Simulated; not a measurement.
# Cu2S (Fm-3m): how the settings move a single-point run

Aim: see which settings change the result for Cu2S (Fm-3m), by how much, and at what cost.

Program: an electronic-structure code. Level of theory: reference: DFT PBE, scalar-relativistic, plane waves, PAW. These are calculated values, not measurements.

**1. The starting structure**

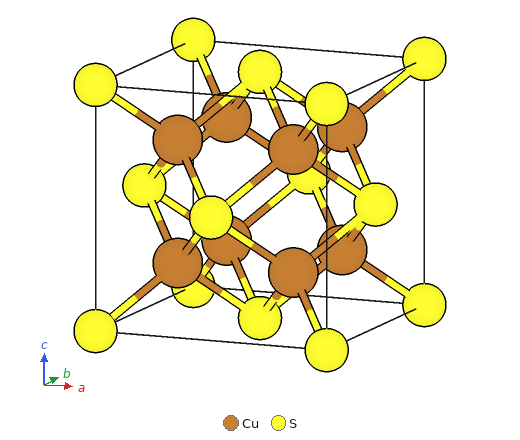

Start, viewed slightly off an axis; copper orange, sulfur yellow. Atoms on the faces are drawn again on the opposite ones. The cell drawn here is the conventional one.

As a file:

```xyz
3
Lattice="0.0000 2.7765 2.7765 2.7765 0.0000 2.7765 2.7765 2.7765 0.0000" Properties=species:S:1:pos:R:3 pbc="T T T"
Cu    4.1647    4.1647    4.1647
Cu    1.3882    1.3882    1.3882
S     0.0000    0.0000    0.0000
```

**2. Reference**

input.yaml reads:

```yaml
crystal:
  lattice:
    - [0.0, 2.7764781239, 2.7764781239]
    - [2.7764781239, 0.0, 2.7764781239]
    - [2.7764781239, 2.7764781239, 0.0]
  atoms:
    - { symbol: Cu, position: [0.75, 0.75, 0.75] }
    - { symbol: Cu, position: [0.25, 0.25, 0.25] }
    - { symbol: S, position: [0.0, 0.0, 0.0] }
basis:
  ecutwfc: 420
  ecutrho_ratio: 4
kpoints:
  mp_grid: { grid: [8, 8, 8] }
hamiltonian:
  xc: pbe
scf:
  occupations: { method: gaussian, width: 0.05 }
output:
  forces: true
  stress: true
  eigenvalues: true
```

Started as:

```
$ dft run input.yaml --threads 4 --pin off --max-ram 8192MiB --backend cpu --events-out ev --progress --plain --runs-dir out
```

Excerpt of the output:

```text
[...]
Basis set: ecut = 420 eV, 869 PW (Γ), exchange–correlation on 54×54×54 points (8 copies of the dense FFT grid, shifted against one another)
[...]
k-points: 29 of 512
[...]
SCF iter   1: F=—  HF=-14152.530272 eV  |F-HF|=—  |Δ(HF+E_count)|=         —  Δρ=2.60e-3  dr2=3.29e-3  ethr=1.77e-3  ⟨swp⟩=5.2  Hψ=3159  notcnv=0
preconditioner: auto → none  [insulator: Δε(μ)=0.201 eV  Ē_g=9.030 eV  σ=0.050 eV  W_gap=0.67  n_scr=14 (ndim 8)  ℏωp=30.0 eV  f_vac=0.047  D(μ)=0.12/eV (n_scr^D=0)  ε∞_Penn≈12.1]
SCF iter   2: F=—  HF=-14152.530749 eV  |F-HF|=—  |Δ(HF+E_count)|=   4.77e-4  Δρ=4.21e-3  dr2=4.76e-3  ethr=7.47e-6  ⟨swp⟩=2.0  Hψ=1536  notcnv=0  defer=26
[...]
SCF iter   5: F=—  HF=-14152.529854 eV  |F-HF|=—  |Δ(HF+E_count)|=   1.47e-5  Δρ=3.08e-5  dr2=2.46e-7  ethr=2.28e-8  ⟨swp⟩=2.0  Hψ=1138  notcnv=0  defer=26
SCF iter   6: F=-14152.529854 eV  HF=-14152.529854 eV  |F-HF|=1.53e-8  |Δ(HF+E_count)|=   5.78e-7  Δρ=6.11e-6  dr2=1.16e-8  ethr=2.27e-10  ⟨swp⟩=7.1  Hψ=3449  notcnv=0
[...]
SCF converged after 6 iterations
Free energy (F): -14152.529854 eV
[...]
E sigma→0 (E₀):  -14152.529779 eV
[...]
Fermi energy:    13.040872 eV
[...]
  P = ⅓ Tr σ = 1.3343 GPa (13.343 kbar)
[...]
```

Run time: 0.86 s. Hardware: 4 threads of Arm Neoverse V1, shared host; peak memory 0.33 GiB.

**3. Variant: ecutwfc 25.7 Ry, mixing.algorithm msr1, mixing.beta 0.3, mixing.ndim 4**

input.yaml, as its differences from that of step 2:

```diff
@@ -10,3 +10,3 @@
 basis:
-  ecutwfc: 420
+  ecutwfc: "25.7 Ry"
   ecutrho_ratio: 4
@@ -18,2 +18,3 @@
   occupations: { method: gaussian, width: 0.05 }
+  mixing: { algorithm: msr1, beta: 0.3, ndim: 4 }
 output:
@@ -21,2 +22 @@
   stress: true
-  eigenvalues: true
```

Started as:

```
$ dft run input.yaml --threads 4 --pin off --max-ram 8192MiB --backend cpu --events-out ev --progress --plain --runs-dir out
```

Log, shortened:

```text
Warning: basis.ecutwfc = 349.6663132609458 eV is below the records' recommended 420 eV, and the density's cutoff is lower with it unless basis.ecutrho_ratio is high enough to keep the records' density cutoff: compare with a run at a higher cutoff
Warning: basis.ecutrho_ratio = 4 (ecutrho = 1398.6652530437832 eV) is below the records' recommended 1680 eV
Warning: RAYON_NUM_THREADS=4 ignored (pool sized by the plan → 4); use --threads N
[...]
Pseudopotentials: kind: paw
Pseudopotential: Cu, paw, valence charge 19, recommended cutoff 420 eV (normal), Cu.paw
Pseudopotential: S, paw, valence charge 6, recommended cutoff 420 eV (normal), S.paw
Functional definition: PBE
[...]
Crystal: 3 atoms, lattice volume = 42.807 Å³
Basis set: ecut = 349.6663132609458 eV, 609 PW (Γ), exchange–correlation on 48×48×48 points (8 copies of the dense FFT grid, shifted against one another)
Bands: 26, of which v1, the nominal top of the filled ones, is band 22 counted from 1 (21 counted from 0)
Symmetry: 48 space group operations
Space group: Fm-3m (ITA 225), of the structure as read, at distance tolerance 3.5e-5 Å
k-points: 29 of 512
[...]
SCF iter   1: F=—  HF=-14152.506565 eV  |F-HF|=—  |Δ(HF+E_count)|=         —  Δρ=2.75e-3  dr2=3.30e-3  ethr=1.77e-3  ⟨swp⟩=5.0  Hψ=3013  notcnv=0
[...]
SCF iter   9: F=-14152.505961 eV  HF=-14152.505961 eV  |F-HF|=3.69e-8  |Δ(HF+E_count)|=   5.09e-8  Δρ=1.15e-5  dr2=4.80e-8  ethr=2.27e-10  ⟨swp⟩=4.0  Hψ=2515  notcnv=0
[...]
SCF converged after 9 iterations
Free energy (F): -14152.505961 eV
[...]
E sigma→0 (E₀):  -14152.505886 eV
Entropy (-TS):   -0.000151 eV (-0.050 meV/atom)
Fermi energy:    13.036014 eV
[...]
--- Forces (eV/Å), atoms counted from 1 ---
  atom   1  Cu     0.00000000     0.00000000     0.00000000
  atom   2  Cu     0.00000000     0.00000000    -0.00000000
  atom   3  S     -0.00000000     0.00000000    -0.00000000
[...]
--- Stress (GPa, compression-positive) ---
        1.378350       0.000000      -0.000000
        0.000000       1.378350      -0.000000
       -0.000000       0.000000       1.378350
  P = ⅓ Tr σ = 1.3783 GPa (13.783 kbar)
```

Wall time 0.61 s (4 threads of Arm Neoverse V1, shared host); peak memory 0.3 GiB.

Changing the cutoff and mixing moves the energy by +8.0 meV/atom. Mixing only sets the path, so the shift comes from the other change. The lower cutoff gives the higher energy: the smaller basis describes the state less well. The log warns that the cutoff is under what these potentials recommend, so the shift is basis error. The variant is not converged in its settings.

**4. Changing settings: lower_state_search standard**

input.yaml, as its differences from that of step 2:

```diff
@@ -18,2 +18,3 @@
   occupations: { method: gaussian, width: 0.05 }
+  lower_state_search: standard
 output:
@@ -21,2 +22 @@
   stress: true
-  eigenvalues: true
```

Started as:

```
$ dft run input.yaml --threads 4 --pin off --max-ram 8192MiB --backend cpu --events-out ev --progress --plain --runs-dir out
```

Log, shortened:

```text
Warning: RAYON_NUM_THREADS=4 ignored (pool sized by the plan → 4); use --threads N
[...]
[... 4 set-up lines as earlier in the session ...]
[...]
Crystal: 3 atoms, lattice volume = 42.807 Å³
Basis set: ecut = 420 eV, 869 PW (Γ), exchange–correlation on 54×54×54 points (8 copies of the dense FFT grid, shifted against one another)
Bands: 26, of which v1, the nominal top of the filled ones, is band 22 counted from 1 (21 counted from 0)
[... 2 set-up lines as earlier in the session ...]
k-points: 29 of 512
[...]
SCF iter   1: F=—  HF=-14152.530272 eV  |F-HF|=—  |Δ(HF+E_count)|=         —  Δρ=2.51e-3  dr2=3.13e-3  ethr=1.77e-3  ⟨swp⟩=5.1  Hψ=3053  notcnv=0
[...]
SCF iter   6: F=-14152.529854 eV  HF=-14152.529854 eV  |F-HF|=1.45e-8  |Δ(HF+E_count)|=   6.52e-7  Δρ=5.19e-6  dr2=8.78e-9  ethr=2.27e-10  ⟨swp⟩=4.1  Hψ=2654  notcnv=0
[...]
SCF converged after 6 iterations
Free energy (F): -14152.529854 eV
[...]
E sigma→0 (E₀):  -14152.529779 eV
Entropy (-TS):   -0.000151 eV (-0.050 meV/atom)
Fermi energy:    13.040876 eV
[...]
--- Forces (eV/Å), atoms counted from 1 ---
  atom   1  Cu     0.00000000     0.00000000    -0.00000000
  atom   2  Cu    -0.00000000     0.00000000     0.00000000
  atom   3  S     -0.00000000     0.00000000     0.00000000
[...]
--- Stress (GPa, compression-positive) ---
        1.334293       0.000000       0.000000
       -0.000000       1.334293       0.000000
        0.000000      -0.000000       1.334293
  P = ⅓ Tr σ = 1.3343 GPa (13.343 kbar)
```

It took 0.67 s on 4 threads of Arm Neoverse V1, shared host; peak memory 0.33 GiB.

The changed input (search for lower states) leaves the energy the same to the digits printed.

**5. Variant: lower_state_search full, accuracy medium**

input.yaml, as its differences from that of step 2:

```diff
@@ -18,2 +18,3 @@
   occupations: { method: gaussian, width: 0.05 }
+  lower_state_search: full
 output:
@@ -21,2 +22,6 @@
   stress: true
-  eigenvalues: true
+  write_density: true
+  write_potential: true
+  elf: true
+  volumetric_format: npy
+accuracy: medium
```

Started as:

```
$ dft run input.yaml --threads 4 --pin off --max-ram 8192MiB --backend cpu --events-out ev --progress --plain --runs-dir out
```

Log, shortened:

```text
Warning: RAYON_NUM_THREADS=4 ignored (pool sized by the plan → 4); use --threads N
the run goes by scf.lower_state_search full: where its kind and settings allow, a search for a lower-energy state can add stability tests and further SCF calculations, which can take many times as long as the SCF (see the manual's entry of the key); standard usually adds fewer, off none
[...]
[... 4 set-up lines as earlier in the session ...]
[...]
Crystal: 3 atoms, lattice volume = 42.807 Å³
Basis set: ecut = 420 eV, 869 PW (Γ), exchange–correlation on 54×54×54 points (8 copies of the dense FFT grid, shifted against one another)
Bands: 27, of which v1, the nominal top of the filled ones, is band 22 counted from 1 (21 counted from 0)
[...]
SCF iter   3: F=-14152.529854 eV  HF=-14152.529854 eV  |F-HF|=6.29e-10  |Δ(HF+E_count)|=  6.48e-10  Δρ=4.23e-6  dr2=4.83e-9  ethr=3.11e-11  ⟨swp⟩=1.0  Hψ=19171  notcnv=0
[...]
an SCF from the run's close, with 47 of the crystal's symmetry operations given up (260 k-points in place of 29), reached no lower state that the run goes on to. This is no proof of a minimum
SCF converged after 6 iterations
Free energy (F): -14152.529854 eV
[...]
E sigma→0 (E₀):  -14152.529779 eV
Entropy (-TS):   -0.000151 eV (-0.050 meV/atom)
Fermi energy:    13.040872 eV
[...]
--- Forces (eV/Å), atoms counted from 1 ---
  atom   1  Cu    -0.00000000    -0.00000000     0.00000000
  atom   2  Cu    -0.00000000     0.00000000     0.00000000
  atom   3  S     -0.00000000    -0.00000000     0.00000000
[...]
--- Stress (GPa, compression-positive) ---
        1.334339       0.000000       0.000000
        0.000000       1.334339       0.000000
        0.000000       0.000000       1.334339
  P = ⅓ Tr σ = 1.3343 GPa (13.343 kbar)
--- Band table (eV; the first three rows and the last of 29) ---
[... band rows left out ...]
[...]
```

It took 34 s on 4 threads of Arm Neoverse V1, shared host; peak memory 0.66 GiB.

The changed input (search for lower states) leaves the energy the same to the digits printed.

**6. Side by side**

| run | ending | energy change | pressure (GPa) | gap (eV) | force (eV/Å) | cycles | time |
| --- | --- | --- | --- | --- | --- | --- | --- |
| reference | converged | 0 | 1.3 | 0.00 | 0.00 | 6 | 0.86 s |
| 1: ecutwfc 25.7 Ry, mixing.algorithm msr1, mixing.beta 0.3, mixing.ndim 4 | converged | +8.0 meV/atom | 1.4 | 0.00 | 0.00 | 9 | 0.61 s |
| 2: lower_state_search standard | converged | 0.0 meV/atom | 1.3 | 0.00 | 0.00 | 6 | 0.67 s |
| 3: lower_state_search full, accuracy medium | converged | 0.0 meV/atom | 1.3 | 0.00 | 0.00 | 6 | 34 s |

Times don't compare one to one where runs were asked for different outputs or read a saved state (see the inputs); cycles may leave out searches for a lower state.

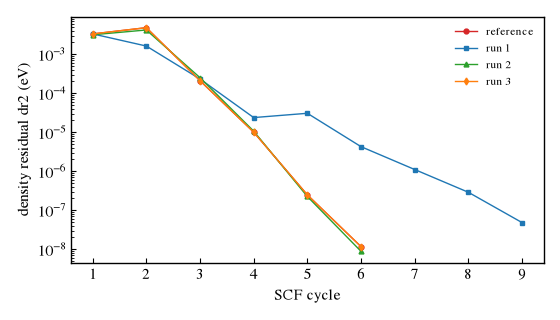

Residual by cycle in the longest SCF loop of each run; runs are numbered as in the table.

What this shows: Of the converged runs whose energies compare with the reference's, «ecutwfc 25.7 Ry, mixing.algorithm msr1, mixing.beta 0.3, mixing.ndim 4» moves the energy most (+8.0 meV/atom; its mixing changes the path alone). Run 1 ran under the cutoff that the potentials recommend, as the log warns, so basis error is mixed into its values.
